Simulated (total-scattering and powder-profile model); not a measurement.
# When intensities mislead: texture in MnF₂

MnF₂ in the tetragonal space group P4₂/mnm; a = 4.874 Å and c = 3.311 Å. The lines were simulated for Cu Kα₁ radiation, once for crystallites that point in all directions alike and once for a sample with a preferred orientation. Lines that stand closer than their width are drawn as one, and each pattern is scaled to its own strongest.

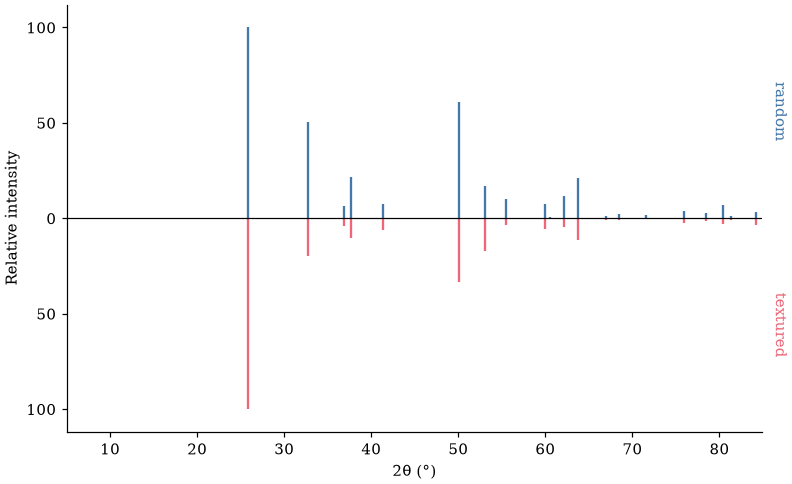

The clearest sign is the peak at 32.7°, (101): 51 % of the strongest in the random powder, 20 % in the textured one. The texture follows the March–Dollase function with parameter 0.7, under 1: crystallites lie mostly with (110) planes parallel to the sample's surface, as plates do, and reflections of planes near to them gain. Positions don't change, so such a pattern still fits the lattice but not the intensities that the structure alone would give.
